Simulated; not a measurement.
## Electronic structure of Rb2CO (slab) in real space

Input

```
crystal:
  lattice:
    - [4.9108700589, 0.0, 0.0]
    - [-1.6369566863, 4.6300126936, 0.0]
    - [0.0, 0.0, 22.0097086121]
  atoms:
    - { symbol: Rb, position: [0.5, 0.5, 0.1817379807] }
    - { symbol: Rb, position: [0.0, 0.0, 0.3639170674] }
    - { symbol: C, position: [0.0, 0.0, 0.5006748979] }
    - { symbol: O, position: [0.1839410638, 0.209580184, 0.5143157006] }
basis:
  ecutwfc: 420
kpoints:
  mp_grid: { grid: [6, 6, 1] }
hamiltonian:
  xc: pbe
scf:
  occupations: { method: gaussian, width: 0.1 }
output:
  forces: true
  eigenvalues: true
  write_density: true
  write_potential: true
  elf: true
  volumetric_format: npy
efield:
  axis: 3
  dipole_correction: true
  ramp_width: 0.04
```

Launched as:

```sh
dft run input.yaml --threads 1 --pin off --max-ram 3072MiB --backend cpu --events-out ev --progress --plain --runs-dir out
```

Not relaxed (largest force 1.3 eV/Å).

These are results of DFT PBE, scalar-relativistic, plane waves, PAW, not measurements.

In a PAW calculation such maps are meaningful between the atoms, not at the nuclei.

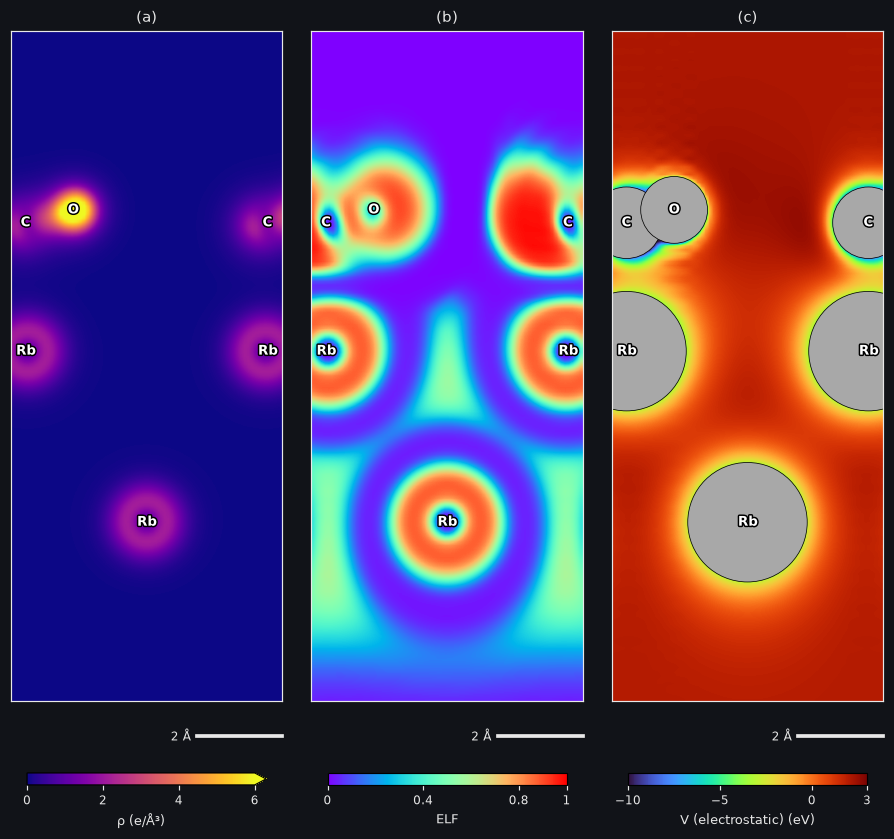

Figure 1. (a) valence electron density; (b) electron localisation function; (c) electrostatic potential (local pseudopotential plus Hartree) felt by an electron on the (11̄0) plane of the calculation cell, a cut from vacuum to vacuum. Grey discs cover the atomic cores in the potential map.

Q: Read the bonding off the picture.

A: The plane passes through Rb, C and O nuclei. C–O (1.16 Å): ρ is about 3.9 e/Å³ halfway; the ELF peaks at about 0.85 between the atoms. Rb–C (3.01 Å): ρ is about 0.1 e/Å³ halfway; the ELF peaks at about 0.85 in the valence shell of C, 0.9 Å from its nucleus, and drops to about 0.05 between the two atoms: no shared electron pair shows on this line. Rb–O (3.49 Å): the density is about 0.06 e/Å³ at the midpoint; the ELF is about 0.05 at the midpoint: no shared electron pair shows on this line. The density dies away to nearly zero in the vacuum. The features right at Rb lie inside the PAW spheres, where the map follows smoothed inner orbitals and isn't to be read closely.

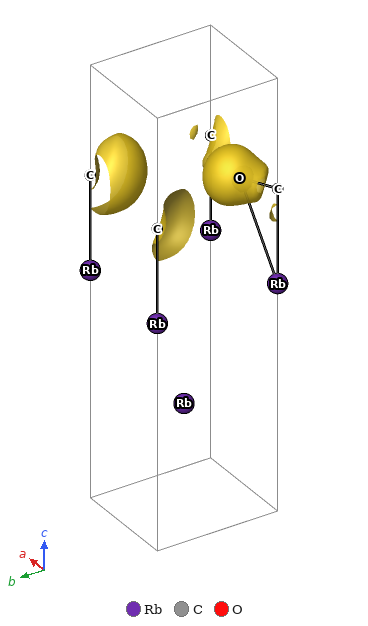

Figure 2. Isosurface of the electron localisation function at 0.7 (yellow), seen at an oblique angle. Core shells and regions of very low density are left out. Sticks mark near contacts.

Q: Describe the localisation domains.

A: At this value the surface marks out one region on O in which the atom's valence shell and bonds are merged and one lobe on C, pointing away from the bonds (lone pairs), counted in one cell of 4 atoms. Counts are for one cell; the picture repeats the cell along the surface.

Q: Does the calculation make it a metal, or give it a gap?

A: It is gapless in this calculation (a metal or semimetal).

Timing: the PBE single point behind this (4 atoms in its input) took 24 s of wall time on one thread of Intel Xeon Platinum 8488C (Sapphire Rapids), with a peak memory of 0.62 GiB. The host was shared, and the program was a development build.
